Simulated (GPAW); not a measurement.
# TlCl (Pm-3m): G0W0 on several meshes in GPAW

Wanted: mesh dependence and cost of G0W0 for TlCl (Pm-3m).

Main program and level: GPAW 26.7.0; LDA and many-body steps on it, plane waves.

The database entry behind the starting cell differs from later determinations by our own check (0.1 to 0.3 % short, probably kX units), so it need not match the best structure at ambient conditions.

### 1. The structure

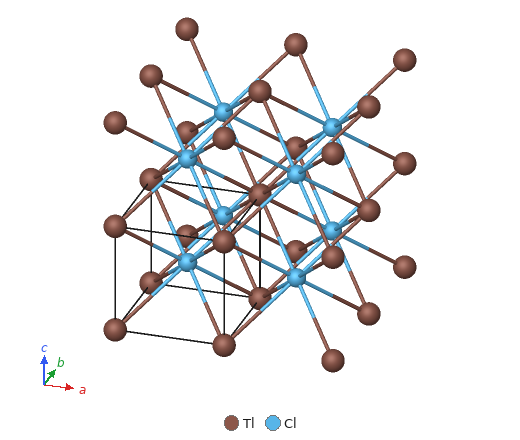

Start, viewed from a free direction; thallium brown, chlorine blue. 2×2×2 cells are drawn. Some periodic images of atoms are drawn too.

Coordinates:

```xyz
2
Lattice="3.8340 0.0000 0.0000 0.0000 3.8340 0.0000 0.0000 0.0000 3.8340" Properties=species:S:1:pos:R:3 pbc="T T T"
Tl    0.0000    0.0000    0.0000
Cl    1.9170    1.9170    1.9170
```

The cell and positions come from the Crystallography Open Database and are kept as given unless a step says otherwise. Spin-orbit coupling is left out unless a step names it.

### 2. Empty states on the mesh, 4×4×4 mesh, 371 bands

This step: GPAW 26.7.0; DFT, LDA, plane waves, PAW.

The sums over transitions need many empty states on a uniform mesh; this step solves for them.

run.py reads:

```python
import json
import numpy as np
from gpaw.mpi import world
from gpaw import GPAW

calc = GPAW('gs.gpw').fixed_density(kpts={'size': (4, 4, 4), 'gamma': True},
    parallel={'domain': 1, 'band': 1},
    txt='nscf.txt')
calc.diagonalize_full_hamiltonian(nbands=371)
calc.write('full.gpw', mode='all')
res = {}
kpts = calc.get_ibz_k_points()
res['kpts'] = kpts
res['eigenvalues'] = [calc.get_eigenvalues(kpt=k) for k in range(len(kpts))]
res['n_electrons'] = calc.get_number_of_electrons()

if world.rank == 0:
    with open('result.json', 'w') as f:
        json.dump(res, f, default=lambda x: x.tolist())
```

Command:

```
$ mpirun -n 4 gpaw python run.py
```

Numbers of over 12 decimals in the logs are rounded to 6 here.

The log of the run:

```text
Diagonalizing LCAO Hamiltonian
Converting LCAO to pw mode
convergence criteria:
- Maximum integral of absolute [eigenst]ate change: 4e-08 eV^2 / valence electron
maximum number of iterations: 100

SCF iterations
|iter     |     time |      energy | eigst |  dens |
|iter:   1|  |             | +1.22 |       |
|iter:   2|  |             | +0.18 |       |
|iter:   3|  |             | -0.68 |       |
[...]
|iter:   9|  |             | -6.38 |       |
|iter:  10|  |             | -7.21 |       |
|iter:  11|  |             | -7.87c|       |
SCF steps: 11
  __  _  _
 | _ |_)|_||  |
 |__||  | ||/\| - 26.7.0

Input parameters:
  mode=PW(ecut=450.000000),
  convergence={'density': 1e-06, 'bands': -3},
  gpts=array([20, 20, 20]),
  kpts=MonkhorstPack(size=(4, 4, 4), gamma=True),
  maxiter=100,
  nbands=17,
  occupations=Occupations(name='fermi-dirac', width=0.001, fixmagmom=False),
  parallel={'domain': 1, 'band': 1},
  xc=XC(name='LDA')
Matrix size: 1221x1221
# Writing to full.gpw (mode='all')
  [... matrices ...]

timing:  # [seconds]
  Total: 4.807  # ━━━━━━━━━━━━━━━━━━━━━━━━━━━━━━━━━━━━━━━━━━━━━━━━━━━━━━━━━━━
```

The job ended after 9.3 s (4 MPI ranks of Intel Xeon 6975P-C (Granite Rapids), shared host; peak memory 1.1 GiB; 36 s of CPU time).

Numbers from this step:

```yaml
gap: 1.821 eV
k_of_the_valence_top: 0.5, 0, 0
k_of_the_conduction_bottom: 0.5, 0, 0
least_direct_gap: 1.821 eV
k_points_computed: 10
lowest_point_of_the_top_converged_band_above_the_valence_top: 190.2944 eV
```

On this mesh the gap is 1.821 eV.

### 3. 4×4×4

G0W0 replaces the xc potential by the self-energy, built once from these orbitals. Only a window of levels is corrected, while the sums run over the empty bands that the input names.

This step: G0W0 on LDA, plane waves, PAW.

run.py reads:

```python
import json
import numpy as np
from gpaw.mpi import world
from gpaw.response.g0w0 import G0W0

gw = G0W0('full.gpw',
    filename='gw',
    kpts=[0, 4],
    bands=(8, 12),
    ecut=60,
    nbands=59,
    integrate_gamma='WS',
    ppa=True)
gw.calculate()
res = {mode: {k: v for k, v in r.items() if k != 'sigma_eskwn'}
       for mode, r in gw.all_results.items()}

if world.rank == 0:
    with open('result.json', 'w') as f:
        json.dump(res, f, default=lambda x: x.tolist())
```

Command:

```
$ mpirun -n 4 gpaw python run.py
```

The log of the run:

```text
Using integrator: PointIntegrator
FrequencyGridDescriptor(from 0.000+0.000j to 0.000+27.211j eV, 2 points)
Nonperiodic BCs:  [False False False]
Using integrator: PointIntegrator
FrequencyGridDescriptor(from 0.000+0.000j to 0.000+27.211j eV, 2 points)
Nonperiodic BCs:  [False False False]
  ___  _ _ _
 |   || | | |
 | | || | | |
 |__ ||_____|
 |___|

BZ k-points: Symmetries present (total): 48

  [... matrices ...]
64 k-points: 4 x 4 x 4 Monkhorst-Pack grid + [1/8,1/8,1/8]
10 k-points in the irreducible part of the Brillouin zone
       k-points in crystal coordinates                weights
   0:     0.00000000    0.00000000    0.00000000          1/64
   1:     0.25000000    0.00000000    0.00000000          6/64
   2:     0.25000000    0.25000000    0.00000000         12/64
   3:     0.25000000    0.25000000    0.25000000          8/64
   4:     0.50000000    0.00000000    0.00000000          3/64
   5:     0.50000000    0.25000000    0.00000000         12/64
   6:     0.50000000    0.25000000    0.25000000         12/64
   7:     0.50000000    0.50000000    0.00000000          3/64
   8:     0.50000000    0.50000000    0.25000000          6/64
   9:     0.50000000    0.50000000    0.50000000          1/64

Distributing spins, k-points and bands (1 x 2 x 4) over 4 processes
Number of blocks: 1

Quasi particle states:
k-points (IBZ indices): [0, 4]
Band range: (8, 12)
  [... matrices ...]
Computational parameters:
Plane wave cut-off: 60 eV
Number of bands: 59
Coulomb cutoff: None
Broadening: 0.1 eV

fxc modes: GW
Kernel: RPA
Using Godby-Needs plasmon-pole approximation:
  Fitting energy: i*E0, E0 = 1.000 Hartree
Summing all q:

Calculating screened Coulomb potential
No Coulomb truncation
FrequencyGridDescriptor(from 0.000+0.000j to 0.000+27.211j eV, 2 points)
Removing empty qpoint cache files...

Calculating chi0 body with:
    Ground state adapter containing:
    Number of spins: 1
    Number of kpoints: 64
    Number of irreducible kpoints: 10
    Number of completely occupied states: 10
    Number of partially occupied states: 10
    Occupied states memory: 1.220703125 M / cpu

    Linear response parametrization:
    q_c: [0.0, 0.0, 0.0]
    Number of frequency points: 2
    Planewave cutoff: 60.0
    Number of bands: 59
    Number of planewaves: 57
    Broadening (eta): 1e-06
    comm.size: 4
    kncomm.size: 4
    blockcomm.size: 1

    Memory estimate of potentially large arrays:
        chi0_wGG: 0.099152 M / cpu
Integrating chi0 body.

Symmetries of q_c:
    Direct symmetries (Uq -> q): 48
    Indirect symmetries (TUq -> q): 0
In total 48 allowed symmetries.

  [... matrices ...]
10 groups of equivalent kpoints. 84.375% reduction.

Integral kind: response function
Integrating chi0 head and wings.

Symmetries of q_c:
    Direct symmetries (Uq -> q): 48
    Indirect symmetries (TUq -> q): 0
In total 48 allowed symmetries.

  [... matrices ...]
10 groups of equivalent kpoints. 84.375% reduction.

Integral kind: response function wings

Calculating chi0 body with:
    Ground state adapter containing:
    Number of spins: 1
    Number of kpoints: 64
    Number of irreducible kpoints: 10
    Number of completely occupied states: 10
    Number of partially occupied states: 10
    Occupied states memory: 1.220703125 M / cpu

    Linear response parametrization:
[... the further q-points ...]

Results:
f:      Occupation numbers
eps:     KS-eigenvalues [eV]
vxc:     KS vxc [eV]
exx:     Exact exchange [eV]
sigma:   Self-energies [eV]
dsigma:  Self-energy derivatives
Z:       Renormalization factors
qp:      QP-energies [eV]

k-point 0 (0): (0.000, 0.000, 0.000)                GW
band       f     eps     vxc     exx   sigma  dsigma       Z      qp
                                                                   GW
   8   1.000   1.430 -15.960 -20.008   3.383  -0.297   0.771   0.917
   9   1.000   1.430 -15.960 -20.008   3.383  -0.297   0.771   0.917
  10   0.000  10.545 -10.161  -5.264  -3.956  -0.213   0.825  11.321
  11   0.000  10.545 -10.161  -5.264  -3.956  -0.213   0.825  11.321

k-point 1 (4): (0.500, 0.000, 0.000)                GW
band       f     eps     vxc     exx   sigma  dsigma       Z      qp
                                                                   GW
   8   1.000   1.886 -16.985 -20.928   3.345  -0.294   0.773   1.424
   9   1.000   2.965 -17.515 -19.813   2.094  -0.259   0.794   2.803
  10   0.000   4.786 -10.928  -7.035  -2.894  -0.206   0.829   5.614
  11   0.000   9.289 -11.798  -6.634  -3.604  -0.210   0.826  10.579
```

It took 14 s on 4 MPI ranks; peak memory 1.1 GiB; 54 s of CPU time.

Numbers from this step:

```yaml
g0w0_gap_on_the_points_computed: 2.811 eV
least_direct_g0w0_gap_on_the_computed_points: 2.811 eV
z_at_the_valence_top: 0.7943
z_at_the_conduction_bottom: 0.8293
starting_gap_on_the_mesh: 1.821 eV
k_of_the_valence_top: 0.5, 0, 0
k_of_the_conduction_bottom: 0.5, 0, 0
```

The gap on the mesh goes from 1.82 eV to 2.81 eV, a correction of +0.99 eV.

### 4. Empty states on the mesh, 6×6×6 mesh, 69 bands

This step: DFT, LDA, plane waves, PAW.

run.py reads:

```python
import json
import numpy as np
from gpaw.mpi import world
from gpaw import GPAW

calc = GPAW('gs.gpw').fixed_density(kpts={'size': (6, 6, 6), 'gamma': True},
    nbands=80,
    convergence={'bands': 69},
    txt='nscf.txt')
calc.write('full.gpw', mode='all')
res = {}
kpts = calc.get_ibz_k_points()
res['kpts'] = kpts
res['eigenvalues'] = [calc.get_eigenvalues(kpt=k) for k in range(len(kpts))]
res['n_electrons'] = calc.get_number_of_electrons()

if world.rank == 0:
    with open('result.json', 'w') as f:
        json.dump(res, f, default=lambda x: x.tolist())
```

Command:

```
$ mpirun -n 4 gpaw python run.py
```

The log of the run:

```text
Diagonalizing LCAO Hamiltonian
Converting LCAO to pw mode
convergence criteria:
- Maximum integral of absolute [eigenst]ate change: 4e-08 eV^2 / valence electron
maximum number of iterations: 100

SCF iterations
|iter     |     time |      energy | eigst |  dens |
|iter:   1|  |             | +3.95 |       |
|iter:   2|  |             | +2.74 |       |
|iter:   3|  |             | +1.59 |       |
[...]
|iter:  17|  |             | -6.90 |       |
|iter:  18|  |             | -7.23 |       |
|iter:  19|  |             | -7.62c|       |
SCF steps: 19
  __  _  _
 | _ |_)|_||  |
 |__||  | ||/\| - 26.7.0

Input parameters:
  mode=PW(ecut=450.000000),
  convergence={'bands': 69},
  gpts=array([20, 20, 20]),
  kpts=MonkhorstPack(size=(6, 6, 6), gamma=True),
  maxiter=100,
  nbands=80,
  occupations=Occupations(name='fermi-dirac', width=0.001, fixmagmom=False),
  parallel={},
  xc=XC(name='LDA')
# Writing to full.gpw (mode='all')
  [... matrices ...]

timing:  # [seconds]
  Total: 0.086  # ━━━━━━━━━━━━━━━━━━━━━━━━━━━━━━━━━━━━━━━━━━━━━━━━━━━━━━━━━━━
```

Elapsed: 16 s, on 4 MPI ranks; peak memory 0.7 GiB; 62 s of CPU time.

Numbers from this step:

- gap: 1.821 eV
- k of the valence top: 0.5, 0, 0
- k of the conduction bottom: 0.5, 0, 0
- least direct gap: 1.821 eV
- k points computed: 20
- lowest point of the top converged band, above the valence top: 52.3385 eV

On this mesh the gap is 1.821 eV.

### 5. 6×6×6

This step: G0W0 on LDA, plane waves, PAW.

run.py reads:

```python
import json
import numpy as np
from gpaw.mpi import world
from gpaw.response.g0w0 import G0W0

gw = G0W0('full.gpw',
    filename='gw',
    kpts=[0, 10],
    bands=(8, 12),
    ecut=60,
    nbands=59,
    integrate_gamma='WS',
    ppa=True)
gw.calculate()
res = {mode: {k: v for k, v in r.items() if k != 'sigma_eskwn'}
       for mode, r in gw.all_results.items()}

if world.rank == 0:
    with open('result.json', 'w') as f:
        json.dump(res, f, default=lambda x: x.tolist())
```

Command:

```
$ mpirun -n 4 gpaw python run.py
```

The log of the run:

```text
Using integrator: PointIntegrator
FrequencyGridDescriptor(from 0.000+0.000j to 0.000+27.211j eV, 2 points)
Nonperiodic BCs:  [False False False]
Using integrator: PointIntegrator
FrequencyGridDescriptor(from 0.000+0.000j to 0.000+27.211j eV, 2 points)
Nonperiodic BCs:  [False False False]
  ___  _ _ _
 |   || | | |
 | | || | | |
 |__ ||_____|
 |___|

BZ k-points: Symmetries present (total): 48

  [... matrices ...]
216 k-points: 6 x 6 x 6 Monkhorst-Pack grid + [1/12,1/12,1/12]
20 k-points in the irreducible part of the Brillouin zone
       k-points in crystal coordinates                weights
   0:     0.00000000    0.00000000    0.00000000          1/216
   1:     0.16666667    0.00000000    0.00000000          6/216
   2:     0.16666667    0.16666667    0.00000000         12/216
[...]
9:     0.33333333    0.33333333    0.33333333          8/216
          ...
  19:     0.50000000    0.50000000    0.50000000          1/216

Distributing spins, k-points and bands (1 x 2 x 4) over 4 processes
Number of blocks: 1

Quasi particle states:
k-points (IBZ indices): [0, 10]
Band range: (8, 12)
  [... matrices ...]
Computational parameters:
Plane wave cut-off: 60 eV
Number of bands: 59
Coulomb cutoff: None
Broadening: 0.1 eV

fxc modes: GW
Kernel: RPA
Using Godby-Needs plasmon-pole approximation:
  Fitting energy: i*E0, E0 = 1.000 Hartree
Summing all q:

Calculating screened Coulomb potential
No Coulomb truncation
FrequencyGridDescriptor(from 0.000+0.000j to 0.000+27.211j eV, 2 points)
Removing empty qpoint cache files...

Calculating chi0 body with:
    Ground state adapter containing:
    Number of spins: 1
    Number of kpoints: 216
    Number of irreducible kpoints: 20
    Number of completely occupied states: 10
[...]
Number of frequency points: 2
    Planewave cutoff: 60.0
    Number of bands: 59
    Number of planewaves: 57
    Broadening (eta): 1e-06
    comm.size: 4
    kncomm.size: 4
    blockcomm.size: 1

    Memory estimate of potentially large arrays:
        chi0_wGG: 0.099152 M / cpu
Integrating chi0 body.

Symmetries of q_c:
    Direct symmetries (Uq -> q): 48
    Indirect symmetries (TUq -> q): 0
In total 48 allowed symmetries.

  [... matrices ...]
20 groups of equivalent kpoints. 90.740741% reduction.

Integral kind: response function
Integrating chi0 head and wings.

Symmetries of q_c:
    Direct symmetries (Uq -> q): 48
    Indirect symmetries (TUq -> q): 0
In total 48 allowed symmetries.

  [... matrices ...]
20 groups of equivalent kpoints. 90.740741% reduction.

Integral kind: response function wings

Calculating chi0 body with:
    Ground state adapter containing:
    Number of spins: 1
    Number of kpoints: 216
    Number of irreducible kpoints: 20
    Number of completely occupied states: 10
    Number of partially occupied states: 10
[... the further q-points ...]

Results:
f:      Occupation numbers
eps:     KS-eigenvalues [eV]
vxc:     KS vxc [eV]
exx:     Exact exchange [eV]
sigma:   Self-energies [eV]
dsigma:  Self-energy derivatives
Z:       Renormalization factors
qp:      QP-energies [eV]

k-point 0 (0): (0.000, 0.000, 0.000)                GW
band       f     eps     vxc     exx   sigma  dsigma       Z      qp
                                                                   GW
   8   1.000   1.430 -15.960 -19.995   3.363  -0.299   0.770   0.913
   9   1.000   1.430 -15.960 -19.995   3.363  -0.299   0.770   0.913
  10   0.000  10.545 -10.161  -5.269  -3.932  -0.216   0.822  11.334
[...]
k-point 1 (10): (0.500, 0.000, 0.000)                GW
band       f     eps     vxc     exx   sigma  dsigma       Z      qp
                                                                   GW
[...]
10   0.000   4.786 -10.928  -7.109  -2.811  -0.202   0.832   5.625
  11   0.000   9.289 -11.798  -6.634  -3.577  -0.226   0.816  10.584
```

Run time: 42 s. Hardware: 4 MPI ranks; peak memory 1.4 GiB; 2.7 min of CPU time.

Numbers from this step:

- G0W0 gap on the points computed: 2.829 eV
- least direct G0W0 gap on the computed points: 2.829 eV
- Z at the valence top: 0.7953
- Z at the conduction bottom: 0.8318
- starting gap on the mesh: 1.821 eV
- k of the valence top: 0.5, 0, 0
- k of the conduction bottom: 0.5, 0, 0

Against G0W0 in GPAW (4×4×4 mesh, 59 bands, screening to 60 eV, Godby-Needs plasmon pole), the gap moves by +0.019 eV.

### 6. Side by side

Times are wall times on 4 MPI ranks of Intel Xeon 6975P-C (Granite Rapids), shared host, good to a factor of about two.

```tsv
run	mesh	bands	screening cutoff (eV)	DFT gap (eV)	gap on the mesh (eV)	direct (eV)	time
4×4×4	4×4×4	59	60	1.821	2.811	2.811	14 s
6×6×6	6×6×6	59	60	1.821	2.829	2.829	42 s
```

### 7. Summary of results

```
4×4×4        : 2.811 eV
6×6×6        : 2.829 eV
known limits : not at the basis limit; no spin-orbit coupling; coarse k mesh
```

6×6×6: +0.019 eV against 4×4×4. Bands and cutoff are finite, so the gap is not at the basis limit. The miss can reach some tenths of an eV and take either sign; the mesh is an error of its own. These stock PAW sets were not made for GW. In the G0W0 runs levels were corrected at 2 k points alone, so a gap called «on the mesh» is the least over those, and an edge elsewhere would be missed. The 4×4×4 mesh is coarse for this cell, which bears on the long-range parts of exchange and screening. Where an edge is built on 6p states of lead, bismuth or thallium, scalar-relativistic gaps usually stand too wide, by a few tenths to over one eV. The many-body steps are scalar-relativistic: spin-orbit coupling is not in them.

[Paths, hosts, dates, memory and timing lines, banners, echoed tables and standing remarks are left out of the program output.]

[Logs are printed without paths, hosts, clocks, repeated set-up lines and the standing remarks that a program may print on its own settings, such as how far it seeks lower states.]

[Runs of the session that timed out or met a known fault of the program may be left out.]

[Hosts, paths, dates, database ids (printed as entryN), source tags and the programs' standing remarks are cut or masked in the printed files.]
